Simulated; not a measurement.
# GeHO (quartet): PBE, BLYP, r2SCAN, B97M-V, PBE0, B3LYP over vertical spin and charge gaps, def2-QZVPP

Aim: run GeHO (quartet) with these functionals over vertical spin and charge gaps, and hold them against the top wave-function level at the same points.

The runs use an electronic-structure code, Gaussian basis; def2-QZVPP, all electrons in the functionals.

To be run: PBE, BLYP, r2SCAN, B97M-V, PBE0, B3LYP, at charge 0, quartet; charge 0, doublet; charge 0, sextet; charge 1, triplet; charge 1, quintet.

10 further runs of the same task are left out: 10 set aside as unsound or not needed.

## (1) What is computed

The geometry is a PBE0/def2-TZVP stationary point (not a proven minimum). No spin-orbit coupling is included. The filled d shell of Ge may be among the frozen orbitals whatever the setting's name suggests; the logs give the count.

3 atoms, charge 0, spin multiplicity 4.

Atoms are counted from 1 here; the program's logs count them from 0.

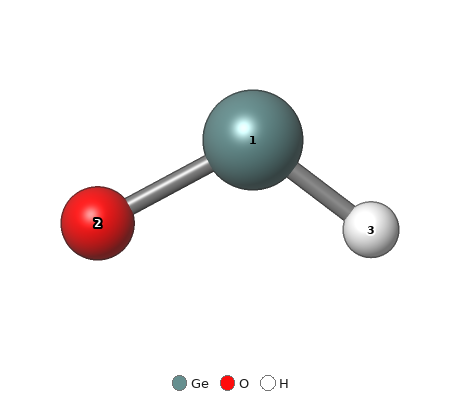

The structure; germanium teal, oxygen red, hydrogen white; atoms are numbered from 1 in the order of the file.

No dispersion term is added; B97M-V holds VV10 nonlocal correlation. B3LYP takes the VWN-RPA correlation.

The geometry shown and the zero of energy belong to the point charge 0, quartet. The yardstick, RCCSD(T), and other wave-function levels (R restricted, U unrestricted, valence and pair active spaces) come from earlier runs.

## (2) PBE, charge 0, quartet

File in.yaml:

```yaml
crystal:
  periodic: [false, false, false]
  atoms:
    - {symbol: Ge, position_ang: [0.000000, -0.037540, 0.321995]}
    - {symbol: O, position_ang: [0.000000, 0.086176, -1.528961]}
    - {symbol: H, position_ang: [0.000000, 1.337542, 1.064259]}
basis:
  gaussian: {orbitals: "def2-QZVPP.json"}
magnetization: {spin_polarized: true, initial_magnetization: 3}
hamiltonian: {xc: {name: PBE}}
output: {orbitals: {seedname: orbitals}}
```

Command:

```
$ dft run in.yaml --threads 2 --pin off --events-out ev --progress --plain --max-ram 16896MiB --backend cuda --devices 0, --max-vram 18GiB
```

Standard output, cut to the lines that bear on the results:

```text
Functional definition: PBE
  name "PBE"
  cite "Perdew, Burke & Ernzerhof, Phys. Rev. Lett. 77, 3865 (1996) doi:10.1103/PhysRevLett.77.3865"
  parent pbe
[...]
745 factors; their error is unknown
[...]
mean field -58568.44053355 eV, -2152.3504904930 hartree, gradient 6.1e-6 eV, S^2 3.754671; 4 other end points of the search recorded, 0 dependent functions left out
reference -58568.44057128 eV, -2152.3504918798 hartree; 22, 19 occupied and 154, 157 virtual orbitals, 745 factors
Total energy: -58568.44057128 eV, -2152.3504918798 hartree
```

Wall time 8 s (1 × H100 (card shared with other runs) with 2 threads of AMD EPYC 7R13, shared host); peak host memory 0.79 GiB.

From the report: ⟨S²⟩ of the determinant 3.755 (pure quartet: 3.75).

## (3) PBE, charge 0, doublet

Changes to in.yaml since step 2:

```diff
@@ -8,3 +8,3 @@
   gaussian: {orbitals: "def2-QZVPP.json"}
-magnetization: {spin_polarized: true, initial_magnetization: 3}
+magnetization: {spin_polarized: true, initial_magnetization: 1}
 hamiltonian: {xc: {name: PBE}}
```

Launched as before.

Standard output, cut to the lines that bear on the results:

```text
Functional definition: PBE
  name "PBE"
  cite "Perdew, Burke & Ernzerhof, Phys. Rev. Lett. 77, 3865 (1996) doi:10.1103/PhysRevLett.77.3865"
  parent pbe
[...]
745 factors; their error is unknown
[...]
mean field -58571.18565623 eV, -2152.4513718908 hartree, gradient 2.3e-5 eV, S^2 0.756000; 4 other end points of the search recorded, 0 dependent functions left out
reference -58571.18569083 eV, -2152.4513731624 hartree; 21, 20 occupied and 155, 156 virtual orbitals, 745 factors
Total energy: -58571.18569083 eV, -2152.4513731624 hartree
```

Run time: 8 s. Hardware: 1 × H100 (card shared with other runs) with 2 threads of AMD EPYC 7R13, shared host; peak host memory 0.79 GiB.

From the report: ⟨S²⟩ of the determinant 0.756 (pure doublet: 0.75).

From charge 0, quartet: -63.3 kcal/mol.

## (4) PBE, charge 0, sextet

Changes to in.yaml since step 3:

```diff
@@ -8,3 +8,3 @@
   gaussian: {orbitals: "def2-QZVPP.json"}
-magnetization: {spin_polarized: true, initial_magnetization: 1}
+magnetization: {spin_polarized: true, initial_magnetization: 5}
 hamiltonian: {xc: {name: PBE}}
```

Launched as before.

Standard output, cut to the lines that bear on the results:

```text
Functional definition: PBE
  name "PBE"
  cite "Perdew, Burke & Ernzerhof, Phys. Rev. Lett. 77, 3865 (1996) doi:10.1103/PhysRevLett.77.3865"
  parent pbe
[...]
745 factors; their error is unknown
[...]
mean field -58561.81090272 eV, -2152.1068560538 hartree, gradient 1.7e-5 eV, S^2 8.754415; 7 other end points of the search recorded, 0 dependent functions left out
reference -58561.81094168 eV, -2152.1068574855 hartree; 23, 18 occupied and 153, 158 virtual orbitals, 745 factors
Total energy: -58561.81094168 eV, -2152.1068574855 hartree
```

Wall time 4.5 s (1 × H100 (card shared with other runs) with 2 threads of AMD EPYC 7R13, shared host); peak host memory 0.78 GiB.

From the report: ⟨S²⟩ of the determinant 8.754 (pure sextet: 8.75).

From charge 0, quartet: +152.9 kcal/mol.

## (5) PBE, charge 1, triplet

Changes to in.yaml since step 4:

```diff
@@ -8,3 +8,4 @@
   gaussian: {orbitals: "def2-QZVPP.json"}
-magnetization: {spin_polarized: true, initial_magnetization: 5}
+total_charge: 1
+magnetization: {spin_polarized: true, initial_magnetization: 2}
 hamiltonian: {xc: {name: PBE}}
```

Launched as before.

Standard output, cut to the lines that bear on the results:

```text
Functional definition: PBE
  name "PBE"
  cite "Perdew, Burke & Ernzerhof, Phys. Rev. Lett. 77, 3865 (1996) doi:10.1103/PhysRevLett.77.3865"
  parent pbe
[...]
745 factors; their error is unknown
[...]
mean field -58560.79127414 eV, -2152.0693853948 hartree, gradient 9.5e-6 eV, S^2 2.006957; 4 other end points of the search recorded, 0 dependent functions left out
reference -58560.79131040 eV, -2152.0693867271 hartree; 21, 19 occupied and 155, 157 virtual orbitals, 745 factors
Total energy: -58560.79131040 eV, -2152.0693867271 hartree
```

Wall time 8 s (1 × H100 (card shared with other runs) with 2 threads of AMD EPYC 7R13, shared host); peak host memory 0.79 GiB.

From the report: ⟨S²⟩ of the determinant 2.007 (pure triplet: 2.00).

From charge 0, quartet: +176.4 kcal/mol.

## (6) PBE, charge 1, quintet

Changes to in.yaml since step 5:

```diff
@@ -9,3 +9,3 @@
 total_charge: 1
-magnetization: {spin_polarized: true, initial_magnetization: 2}
+magnetization: {spin_polarized: true, initial_magnetization: 4}
 hamiltonian: {xc: {name: PBE}}
```

Launched as before.

Standard output, cut to the lines that bear on the results:

```text
Functional definition: PBE
  name "PBE"
  cite "Perdew, Burke & Ernzerhof, Phys. Rev. Lett. 77, 3865 (1996) doi:10.1103/PhysRevLett.77.3865"
  parent pbe
[...]
745 factors; their error is unknown
[...]
mean field -58556.39341474 eV, -2151.9077670428 hartree, gradient 1.2e-5 eV, S^2 6.006055; 7 other end points of the search recorded, 0 dependent functions left out
reference -58556.39345602 eV, -2151.9077685599 hartree; 22, 18 occupied and 154, 158 virtual orbitals, 745 factors
Total energy: -58556.39345602 eV, -2151.9077685599 hartree
```

It took 7 s on 1 × H100 (card shared with other runs) with 2 threads of AMD EPYC 7R13, shared host; peak host memory 0.78 GiB.

From the report: ⟨S²⟩ of the determinant 6.006 (pure quintet: 6.00).

From charge 0, quartet: +277.8 kcal/mol.

## (7) BLYP, charge 0, quartet

Changes to in.yaml since step 6:

```diff
@@ -8,5 +8,3 @@
   gaussian: {orbitals: "def2-QZVPP.json"}
-total_charge: 1
-magnetization: {spin_polarized: true, initial_magnetization: 4}
-hamiltonian: {xc: {name: PBE}}
-output: {orbitals: {seedname: orbitals}}
+magnetization: {spin_polarized: true, initial_magnetization: 3}
+hamiltonian: {xc: {name: BLYP}}
```

The command is unchanged.

Standard output, cut to the lines that bear on the results:

```text
Functional definition: BLYP
  name "BLYP"
  cite "Becke, Phys. Rev. A 38, 3098 (1988) doi:10.1103/PhysRevA.38.3098"
  cite "Lee, Yang & Parr, Phys. Rev. B 37, 785 (1988) doi:10.1103/PhysRevB.37.785"
[...]
745 factors; their error is unknown
[...]
mean field -58580.64193398 eV, -2152.7988836885 hartree, gradient 6.6e-6 eV, S^2 3.755013; 5 other end points of the search recorded, 0 dependent functions left out
reference -58580.64220683 eV, -2152.7988937157 hartree; 22, 19 occupied and 154, 157 virtual orbitals, 745 factors
Total energy: -58580.64220683 eV, -2152.7988937157 hartree
```

Wall time 9.5 s (1 × H100 (card shared with other runs) with 2 threads of AMD EPYC 7R13, shared host); peak host memory 0.79 GiB.

From the report: ⟨S²⟩ of the determinant 3.755 (pure quartet: 3.75).

## (8) BLYP, charge 0, doublet

Changes to in.yaml since step 7:

```diff
@@ -8,3 +8,3 @@
   gaussian: {orbitals: "def2-QZVPP.json"}
-magnetization: {spin_polarized: true, initial_magnetization: 3}
+magnetization: {spin_polarized: true, initial_magnetization: 1}
 hamiltonian: {xc: {name: BLYP}}
```

The command is unchanged.

Standard output, cut to the lines that bear on the results:

```text
Functional definition: BLYP
  name "BLYP"
  cite "Becke, Phys. Rev. A 38, 3098 (1988) doi:10.1103/PhysRevA.38.3098"
  cite "Lee, Yang & Parr, Phys. Rev. B 37, 785 (1988) doi:10.1103/PhysRevB.37.785"
[...]
745 factors; their error is unknown
[...]
mean field -58583.54198530 eV, -2152.9054586088 hartree, gradient 2.3e-5 eV, S^2 0.756467; 4 other end points of the search recorded, 0 dependent functions left out
reference -58583.54225728 eV, -2152.9054686039 hartree; 21, 20 occupied and 155, 156 virtual orbitals, 745 factors
Total energy: -58583.54225728 eV, -2152.9054686039 hartree
```

Run time: 9.5 s. Hardware: 1 × H100 (card shared with other runs) with 2 threads of AMD EPYC 7R13, shared host; peak host memory 0.78 GiB.

From the report: ⟨S²⟩ of the determinant 0.756 (pure doublet: 0.75).

From charge 0, quartet: -66.9 kcal/mol.

## (9) BLYP, charge 0, sextet

Changes to in.yaml since step 8:

```diff
@@ -8,3 +8,3 @@
   gaussian: {orbitals: "def2-QZVPP.json"}
-magnetization: {spin_polarized: true, initial_magnetization: 1}
+magnetization: {spin_polarized: true, initial_magnetization: 5}
 hamiltonian: {xc: {name: BLYP}}
```

Launched as before.

Standard output, cut to the lines that bear on the results:

```text
Functional definition: BLYP
  name "BLYP"
  cite "Becke, Phys. Rev. A 38, 3098 (1988) doi:10.1103/PhysRevA.38.3098"
  cite "Lee, Yang & Parr, Phys. Rev. B 37, 785 (1988) doi:10.1103/PhysRevB.37.785"
[...]
745 factors; their error is unknown
[...]
mean field -58573.79901234 eV, -2152.5474109567 hartree, gradient 2.6e-5 eV, S^2 8.755247; 8 other end points of the search recorded, 0 dependent functions left out
reference -58573.79927966 eV, -2152.5474207804 hartree; 23, 18 occupied and 153, 158 virtual orbitals, 745 factors
Total energy: -58573.79927966 eV, -2152.5474207804 hartree
```

It took 6 s on 1 × H100 (card shared with other runs) with 2 threads of AMD EPYC 7R13, shared host; peak host memory 0.79 GiB.

From the report: ⟨S²⟩ of the determinant 8.755 (pure sextet: 8.75).

From charge 0, quartet: +157.8 kcal/mol.

## (10) BLYP, charge 1, triplet

Changes to in.yaml since step 9:

```diff
@@ -8,3 +8,4 @@
   gaussian: {orbitals: "def2-QZVPP.json"}
-magnetization: {spin_polarized: true, initial_magnetization: 5}
+total_charge: 1
+magnetization: {spin_polarized: true, initial_magnetization: 2}
 hamiltonian: {xc: {name: BLYP}}
```

Launched as before.

Standard output, cut to the lines that bear on the results:

```text
Functional definition: BLYP
  name "BLYP"
  cite "Becke, Phys. Rev. A 38, 3098 (1988) doi:10.1103/PhysRevA.38.3098"
  cite "Lee, Yang & Parr, Phys. Rev. B 37, 785 (1988) doi:10.1103/PhysRevB.37.785"
[...]
745 factors; their error is unknown
[...]
mean field -58573.18331454 eV, -2152.5247844796 hartree, gradient 3.4e-6 eV, S^2 2.007867; 5 other end points of the search recorded, 0 dependent functions left out
reference -58573.18357601 eV, -2152.5247940885 hartree; 21, 19 occupied and 155, 157 virtual orbitals, 745 factors
Total energy: -58573.18357601 eV, -2152.5247940885 hartree
```

Run time: 4.9 s. Hardware: 1 × H100 (card shared with other runs) with 2 threads of AMD EPYC 7R13, shared host; peak host memory 0.78 GiB.

From the report: ⟨S²⟩ of the determinant 2.008 (pure triplet: 2.00).

From charge 0, quartet: +172.0 kcal/mol.

## (11) BLYP, charge 1, quintet

Changes to in.yaml since step 10:

```diff
@@ -9,3 +9,3 @@
 total_charge: 1
-magnetization: {spin_polarized: true, initial_magnetization: 2}
+magnetization: {spin_polarized: true, initial_magnetization: 4}
 hamiltonian: {xc: {name: BLYP}}
```

Same command.

Standard output, cut to the lines that bear on the results:

```text
Functional definition: BLYP
  name "BLYP"
  cite "Becke, Phys. Rev. A 38, 3098 (1988) doi:10.1103/PhysRevA.38.3098"
  cite "Lee, Yang & Parr, Phys. Rev. B 37, 785 (1988) doi:10.1103/PhysRevB.37.785"
[...]
745 factors; their error is unknown
[...]
mean field -58568.62920225 eV, -2152.3574239398 hartree, gradient 2.8e-5 eV, S^2 6.006779; 7 other end points of the search recorded, 0 dependent functions left out
reference -58568.62946706 eV, -2152.3574336717 hartree; 22, 18 occupied and 154, 158 virtual orbitals, 745 factors
Total energy: -58568.62946706 eV, -2152.3574336717 hartree
```

Run time: 7 s. Hardware: 1 × H100 (card shared with other runs) with 2 threads of AMD EPYC 7R13, shared host; peak host memory 0.78 GiB.

From the report: ⟨S²⟩ of the determinant 6.007 (pure quintet: 6.00).

From charge 0, quartet: +277.0 kcal/mol.

## (12) r2SCAN, charge 0, quartet

Changes to in.yaml since step 11:

```diff
@@ -8,4 +8,3 @@
   gaussian: {orbitals: "def2-QZVPP.json"}
-total_charge: 1
-magnetization: {spin_polarized: true, initial_magnetization: 4}
-hamiltonian: {xc: {name: BLYP}}
+magnetization: {spin_polarized: true, initial_magnetization: 3}
+hamiltonian: {xc: {name: r2SCAN}}
```

Same command.

Standard output, cut to the lines that bear on the results:

```text
Functional definition: r2SCAN
  name "r2SCAN"
  cite "Furness, Kaplan, Ning, Perdew & Sun, J. Phys. Chem. Lett. 11, 8208 (2020) doi:10.1021/acs.jpclett.0c02405"
  cite "Furness, Kaplan, Ning, Perdew & Sun, J. Phys. Chem. Lett. 11, 9248 (2020) doi:10.1021/acs.jpclett.0c03077"
  parent r2scan
[...]
745 factors; their error is unknown
[...]
mean field -58577.95391893 eV, -2152.7001009575 hartree, gradient 3.7e-6 eV, S^2 3.760715; 2 other end points of the search recorded, 0 dependent functions left out
reference -58577.95393350 eV, -2152.7001014928 hartree; 22, 19 occupied and 154, 157 virtual orbitals, 745 factors
Total energy: -58577.95393350 eV, -2152.7001014928 hartree
```

Run time: 8 s. Hardware: 1 × H100 (card shared with other runs) with 2 threads of AMD EPYC 7R13, shared host; peak host memory 0.81 GiB.

From the report: ⟨S²⟩ of the determinant 3.761 (pure quartet: 3.75).

## (13) r2SCAN, charge 0, doublet

Changes to in.yaml since step 12:

```diff
@@ -8,3 +8,3 @@
   gaussian: {orbitals: "def2-QZVPP.json"}
-magnetization: {spin_polarized: true, initial_magnetization: 3}
+magnetization: {spin_polarized: true, initial_magnetization: 1}
 hamiltonian: {xc: {name: r2SCAN}}
```

Same command.

Standard output, cut to the lines that bear on the results:

```text
Functional definition: r2SCAN
  name "r2SCAN"
  cite "Furness, Kaplan, Ning, Perdew & Sun, J. Phys. Chem. Lett. 11, 8208 (2020) doi:10.1021/acs.jpclett.0c02405"
  cite "Furness, Kaplan, Ning, Perdew & Sun, J. Phys. Chem. Lett. 11, 9248 (2020) doi:10.1021/acs.jpclett.0c03077"
  parent r2scan
[...]
745 factors; their error is unknown
[...]
mean field -58580.24061503 eV, -2152.7841354890 hartree, gradient 2.2e-5 eV, S^2 0.768088; 3 other end points of the search recorded, 0 dependent functions left out
reference -58580.24062866 eV, -2152.7841359899 hartree; 21, 20 occupied and 155, 156 virtual orbitals, 745 factors
Total energy: -58580.24062866 eV, -2152.7841359899 hartree
```

Run time: 8 s. Hardware: 1 × H100 (card shared with other runs) with 2 threads of AMD EPYC 7R13, shared host; peak host memory 0.79 GiB.

From the report: ⟨S²⟩ of the determinant 0.768 (pure doublet: 0.75).

From charge 0, quartet: -52.7 kcal/mol.

## (14) r2SCAN, charge 0, sextet

Changes to in.yaml since step 13:

```diff
@@ -8,3 +8,3 @@
   gaussian: {orbitals: "def2-QZVPP.json"}
-magnetization: {spin_polarized: true, initial_magnetization: 1}
+magnetization: {spin_polarized: true, initial_magnetization: 5}
 hamiltonian: {xc: {name: r2SCAN}}
```

Launched as before.

Standard output, cut to the lines that bear on the results:

```text
Functional definition: r2SCAN
  name "r2SCAN"
  cite "Furness, Kaplan, Ning, Perdew & Sun, J. Phys. Chem. Lett. 11, 8208 (2020) doi:10.1021/acs.jpclett.0c02405"
  cite "Furness, Kaplan, Ning, Perdew & Sun, J. Phys. Chem. Lett. 11, 9248 (2020) doi:10.1021/acs.jpclett.0c03077"
  parent r2scan
[...]
745 factors; their error is unknown
[...]
mean field -58571.39499377 eV, -2152.4590649038 hartree, gradient 2.4e-5 eV, S^2 8.758671; 4 other end points of the search recorded, 0 dependent functions left out
reference -58571.39500838 eV, -2152.4590654406 hartree; 23, 18 occupied and 153, 158 virtual orbitals, 745 factors
Total energy: -58571.39500838 eV, -2152.4590654406 hartree
```

Run time: 7.5 s. Hardware: 1 × H100 (card shared with other runs) with 2 threads of AMD EPYC 7R13, shared host; peak host memory 0.8 GiB.

From the report: ⟨S²⟩ of the determinant 8.759 (pure sextet: 8.75).

From charge 0, quartet: +151.3 kcal/mol.

## (15) r2SCAN, charge 1, triplet

Changes to in.yaml since step 14:

```diff
@@ -8,3 +8,4 @@
   gaussian: {orbitals: "def2-QZVPP.json"}
-magnetization: {spin_polarized: true, initial_magnetization: 5}
+total_charge: 1
+magnetization: {spin_polarized: true, initial_magnetization: 2}
 hamiltonian: {xc: {name: r2SCAN}}
```

Same command.

Standard output, cut to the lines that bear on the results:

```text
Functional definition: r2SCAN
  name "r2SCAN"
  cite "Furness, Kaplan, Ning, Perdew & Sun, J. Phys. Chem. Lett. 11, 8208 (2020) doi:10.1021/acs.jpclett.0c02405"
  cite "Furness, Kaplan, Ning, Perdew & Sun, J. Phys. Chem. Lett. 11, 9248 (2020) doi:10.1021/acs.jpclett.0c03077"
  parent r2scan
[...]
745 factors; their error is unknown
[...]
mean field -58570.09794740 eV, -2152.4113993285 hartree, gradient 5.5e-6 eV, S^2 2.015487; 4 other end points of the search recorded, 0 dependent functions left out
reference -58570.09796052 eV, -2152.4113998110 hartree; 21, 19 occupied and 155, 157 virtual orbitals, 745 factors
Total energy: -58570.09796052 eV, -2152.4113998110 hartree
```

Wall time 6 s (1 × H100 (card shared with other runs) with 2 threads of AMD EPYC 7R13, shared host); peak host memory 0.81 GiB.

From the report: ⟨S²⟩ of the determinant 2.015 (pure triplet: 2.00).

From charge 0, quartet: +181.2 kcal/mol.

## (16) r2SCAN, charge 1, quintet

Changes to in.yaml since step 15:

```diff
@@ -9,3 +9,3 @@
 total_charge: 1
-magnetization: {spin_polarized: true, initial_magnetization: 2}
+magnetization: {spin_polarized: true, initial_magnetization: 4}
 hamiltonian: {xc: {name: r2SCAN}}
```

Launched as before.

Standard output, cut to the lines that bear on the results:

```text
Functional definition: r2SCAN
  name "r2SCAN"
  cite "Furness, Kaplan, Ning, Perdew & Sun, J. Phys. Chem. Lett. 11, 8208 (2020) doi:10.1021/acs.jpclett.0c02405"
  cite "Furness, Kaplan, Ning, Perdew & Sun, J. Phys. Chem. Lett. 11, 9248 (2020) doi:10.1021/acs.jpclett.0c03077"
  parent r2scan
[...]
745 factors; their error is unknown
[...]
mean field -58566.01830359 eV, -2152.2614751841 hartree, gradient 2.8e-5 eV, S^2 6.011959; 4 other end points of the search recorded, 0 dependent functions left out
reference -58566.01831901 eV, -2152.2614757508 hartree; 22, 18 occupied and 154, 158 virtual orbitals, 745 factors
Total energy: -58566.01831901 eV, -2152.2614757508 hartree
```

It took 8 s on 1 × H100 (card shared with other runs) with 2 threads of AMD EPYC 7R13, shared host; peak host memory 0.79 GiB.

From the report: ⟨S²⟩ of the determinant 6.012 (pure quintet: 6.00).

From charge 0, quartet: +275.2 kcal/mol.

## (17) B97M-V, charge 0, quartet

Changes to in.yaml since step 16:

```diff
@@ -8,4 +8,3 @@
   gaussian: {orbitals: "def2-QZVPP.json"}
-total_charge: 1
-magnetization: {spin_polarized: true, initial_magnetization: 4}
-hamiltonian: {xc: {name: r2SCAN}}
+magnetization: {spin_polarized: true, initial_magnetization: 3}
+hamiltonian: {xc: {name: B97M-V}}
```

Same command.

Standard output, cut to the lines that bear on the results:

```text
Functional definition: B97M-V
  name "B97M-V"
  cite "Mardirossian & Head-Gordon, J. Chem. Phys. 142, 074111 (2015) doi:10.1063/1.4907719"
  cite "Becke, J. Chem. Phys. 107, 8554 (1997) doi:10.1063/1.475007"
  cite "Vydrov & Van Voorhis, J. Chem. Phys. 133, 244103 (2010) doi:10.1063/1.3521275"
  # Of w^i u^j: cxij and so on, Table III.
[...]
  gx(w, u) = cx00 + cx01*u + cx02*u^2 + (cx10 + cx11*u)*w
[...]
  gos(w, u) = cos00 + cos01*u + cos03*u^3 + cos10*w + cos32*w^3*u^2
[...]
      + integral(e_c_pw_mod_opposite_spin*gos(b97_w_opposite, b97_u_opposite)) + vv10(b, c)
745 factors; their error is unknown
[...]
mean field -58567.71647349 eV, -2152.3238817767 hartree, gradient 1.8e-6 eV, S^2 3.758192; 2 other end points of the search recorded, 0 dependent functions left out
reference -58567.71652679 eV, -2152.3238837354 hartree; 22, 19 occupied and 154, 157 virtual orbitals, 745 factors
Total energy: -58567.71652679 eV, -2152.3238837354 hartree
```

It took 7.5 s on 1 × H100 (card shared with other runs) with 2 threads of AMD EPYC 7R13, shared host; peak host memory 0.85 GiB.

From the report: ⟨S²⟩ of the determinant 3.758 (pure quartet: 3.75).

(Part 1 of 2 ends here.)
